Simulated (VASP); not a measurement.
## ReB2: energy above the fitted minimum against volume, fitted and tested on a withheld row

System: ReB2, 2 Re and 4 B in the cell, space group P6_3/mmc. From the study “A VASP study of ReB2 (r2SCAN + rVV10): structure first, properties next”.

Method: Birch-Murnaghan fit, r2SCAN with rVV10; plane waves and PAW (VASP 6.6.1). Spin-orbit coupling is left out, and with elements this heavy it would split and shift bands near the Fermi level. The k-sampling is coarse for a metal, so the Fermi level, pressures and the shape of the cell carry errors. No search among competing phases was made, and a listed structure need not be the one stable at ambient conditions. All values are for a static lattice at zero temperature.

Computed values, one withheld:

```tsv
volume (Å³/atom)	energy above the fitted minimum (eV/atom)
8.5456	0.04160
8.7274	?
8.9093	0.00431
9.0911	0.00000
9.2729	0.00400
9.4547	0.01551
9.6365	0.03381
```

Q: What energy above the fitted minimum should the row at volume = 8.7274 Å³/atom hold? Fit a suitable law to the other rows.

**Law.** Energy against volume follows the Birch–Murnaghan form, which is a polynomial in the Eulerian strain: third order, a cubic in t = (V/9.0911)^(−2/3) − 1. In symbols, E = c0 + c1 t + c2 t² + c3 t³, with energy above the fitted minimum in eV/atom.

**Fit.** Least squares on 6 rows gives c0 = -2.6633e-6, c1 = 0.0010951, c2 = 23.3745 and c3 = 1.28972.

```tsv
volume (Å³/atom)	t	computed	fit	computed − fit
8.5456	0.042116	0.04160	0.041600	0.000000
8.9093	0.013558	0.00431	0.004312	-0.000002
9.0911	0	0.00000	-0.000003	0.000003
9.2729	-0.013113	0.00400	0.004000	0.000000
9.4547	-0.025805	0.01551	0.015512	-0.000002
9.6365	-0.038097	0.03381	0.033809	0.000001
```

The slope vanishes at t = -2.34e-5, so the minimum lies at V = 9.0911 × (1 + t)^(−3/2) = 9.091 Å³/atom. There B = V d²E/dV² = (4/9)(1 + t)² (d²E/dt²) / V = 366 GPa.

**Prediction.** At volume = 8.7274 Å³/atom, t = 0.027593, so the law predicts 0.017851 eV/atom. The computed value is 0.01785 eV/atom, within one unit of its last digit of the prediction. The row lies between fitted rows, so this is an interpolation. The miss is of the size of the rounding of the printed values.

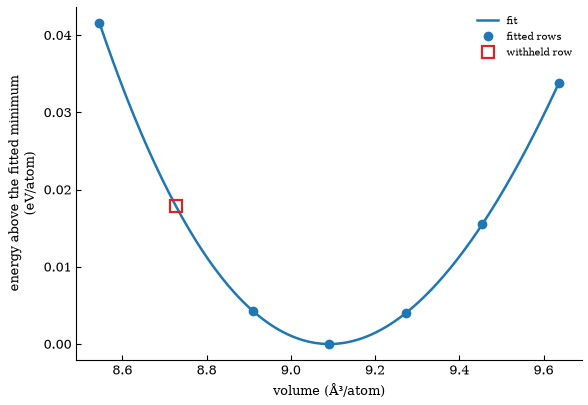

The rows, the fitted law and the withheld row.

Measured cost of this study's runs, whether or not they are used above (VASP, r2SCAN+rVV10, ReB2, 6 atoms, cutoff 420 eV), all on 4 MPI ranks of Intel Xeon Platinum 8488C (Sapphire Rapids), shared host:

| run | k-mesh | runs | wall time |
| --- | --- | --- | --- |
| cell relaxation | 8×8×3 | 1 | 84 s |
| SCF | 8×8×3 | 8 | 26 to 45 s each |
| SCF and bands | 8×8×3 | 1 | 99 s |
| SCF and DOS | 11×11×4 | 1 | 73 s |

[Lines on the potential files, build, host, timing and source positions are cut from VASP's logs without a mark.]

[Logs are printed without paths, hosts, clocks, repeated set-up lines and the standing remarks that a program may print on its own settings, such as how far it seeks lower states.]

[Hosts, paths, dates, database ids (printed as entryN), source tags and the programs' standing remarks are cut or masked in the printed files.]

[A measured line is paired with the nearest computed mode of its activity, which favours agreement.]

[In band tables of VASP the shares of atoms and orbitals are scaled to a sum of 1 inside the atoms' spheres.]
